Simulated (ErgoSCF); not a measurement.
# [NO3]− (nitrate): UPBE0/STO-6G

What is the energy difference between two shapes of [NO3]− (nitrate) at UPBE0/STO-6G? 

The calculation is run with ErgoSCF 3.8.

10 further runs of the same task are left out: 1 that didn't finish, 9 set aside as unsound or not needed.

**What is known from experiment.**

Infrared spectroscopy of nitrate enclosed in a cationic sodium tert-butoxide cage, [Na₁₃(OtBu)₁₂]⁺, gives the antisymmetric stretch at 1401 cm⁻¹ and the out-of-plane bend at 834 cm⁻¹ [2]. With ¹⁵N these bands move down to 1369 and 815 cm⁻¹, which confirms their origin [2]. The shifts of 32 and 19 cm⁻¹ test the calculated motion of nitrogen in each mode.

Infrared spectra of UV-photolysed ices, NH₃/O₂ and a water-poor H₂O/CO₂/NH₃/O₂ mixture, show two strong nitrate bands at 1385 and 1335 cm⁻¹ once heating to 160 K has driven off the ammonia; they almost vanish in water-dominated ices [1]. In the free, trigonal planar ion the antisymmetric stretch is doubly degenerate, so the pair probably reflects a degeneracy lifted by the surroundings. A calculation on the isolated ion gives one frequency here, not two.

Raman spectroscopy of the caged ion places the symmetric stretch at 1076 cm⁻¹, unchanged by ¹⁵N [2], as expected for a mode in which nitrogen stays at rest.

All these are observed fundamentals of an ion in contact with its neighbours. Anharmonicity puts the harmonic frequencies of the stretches higher, by roughly 1 to 3%.

Sources

[1] "Origin of the 6.85 micron band near young stellar objects: The ammonium ion (NH4+) revisited" (2002, arXiv:astro-ph/0212230)
[2] "Endohedral Mixed Aggregates: Sodium Alkoxide Cages with Organic or Inorganic Central Anions and Variable Hull" (2021, doi:10.1002/chem.202100912)

This is context; the session makes no direct comparison.

### 1 Starting point

[NO3]−: 4 atoms, total charge -1, spin state singlet. SMILES: `O=[N+]([O-])[O-]`. The coordinates come from a GFN2-xTB relaxation.

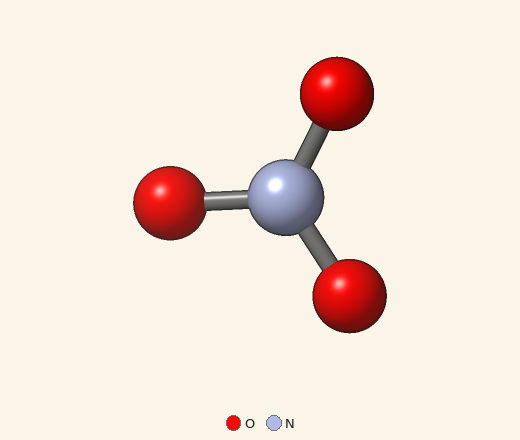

Viewed from a chosen angle; oxygen red, nitrogen light blue.

### 2 The energy at UPBE0/STO-6G

The input, geom.xyz:

```xyz
4

O      0.295750     0.520330     1.080370
N     -0.005970    -0.003400     0.003140
O      0.467940    -1.101740    -0.303400
O     -0.757710     0.584820    -0.780120
```

The input, job.ego:

```
# single point, NO3
set_nthreads("env")
molecule "geom.xyz"
scf.starting_guess_disturbance = 0.05
basis = "STO-6G"
scf.output_mulliken_pop = 1
tmpdir = "."
charge = -1
scf.max_number_of_iterations = 100
scf.convergence_threshold = 1e-06
scf.force_unrestricted = 1
run "PBE0"
```

Run with:

```bash
$ ergo job.ego
```

Log, shortened:

```text
[...]
INDF Weighted mixed functional:
[...]
INSC Energy   1 =       -255.38120907177
[...]
INDE PURIFICATION CONVERGED after 22 iterations
[...]
INDE PURIFICATION CONVERGED after 22 iterations
[...]
INDE PURIFICATION CONVERGED after 23 iterations
[...]
INDE E(LUMO) - E(HOMO) <=          0.26168256821 =          7.12074547151 eV
[...]
INSC Energy  22 =       -278.69650836306  ( diff     -0.000000001470369 )
[...]
RESC CONVERGED after  22 iterations.
RESC FINAL ENERGY:       -278.69650836306
RESC FINAL <S2> =          0.00000000221
[...]
INSC SCF: dipole_moment_x [atomic units] =      -0.00766036
INSC SCF: dipole_moment_y [atomic units] =      -0.00434860
INSC SCF: dipole_moment_z [atomic units] =       0.00366085
[...]
```

It took 12 s on 1 thread of Arm Neoverse V1, shared host.

### 3 The distorted shape at the same level

The input, molecule.xyz:

```xyz
4

O      0.227162     0.608979     1.120885
N      0.022433     0.064676    -0.054984
O      0.462759    -1.106473    -0.251243
O     -0.774115     0.624959    -0.699955
```

The input, job.ego:

```
set_nthreads("env")
scf.starting_guess_disturbance = 0.05
scf.max_number_of_iterations = 100
scf.convergence_threshold = 1e-06
scf.force_unrestricted = 1
scf.output_mulliken_pop = 1
charge = -1
tmpdir = "."
basis = "STO-6G"
molecule "molecule.xyz"
run "PBE0"
```

Run with:

```bash
$ ergo < job.ego
```

Log, shortened:

```text
[...]
INDF Weighted mixed functional:
[...]
INSC Energy   1 =       -255.31832662655
[...]
INDE PURIFICATION CONVERGED after 22 iterations
[...]
INDE PURIFICATION CONVERGED after 22 iterations
[...]
INDE PURIFICATION CONVERGED after 24 iterations
[...]
INDE E(LUMO) - E(HOMO) <=          0.27484897441 =          7.47902163763 eV
[...]
INSC Energy  23 =       -278.68196607275  ( diff     -0.000000000267733 )
[...]
RESC CONVERGED after  23 iterations.
RESC FINAL ENERGY:       -278.68196607275
RESC FINAL <S2> =          0.00000000028
[...]
INSC SCF: dipole_moment_x [atomic units] =       0.01624340
INSC SCF: dipole_moment_y [atomic units] =      -0.07453344
INSC SCF: dipole_moment_z [atomic units] =      -0.26392803
[...]
```

It took 12 s on 1 thread of Arm Neoverse V1, shared host.

### 4 What came out

At UPBE0/STO-6G:

| quantity | value |
| --- | --- |
| first shape: total energy | -278.69651 Eh |
| distorted shape: total energy | -278.68197 Eh |
| energy change with the atoms displaced | 0.396 eV |

What this shows: With the atoms displaced the energy rises by 0.40 eV (38.2 kJ/mol). The first shape isn't relaxed at this level, so the change isn't measured from a minimum. The minimal basis adds a large error of its own. Mulliken charges (first shape) run from -0.38 on O1 to +0.14 on N2.
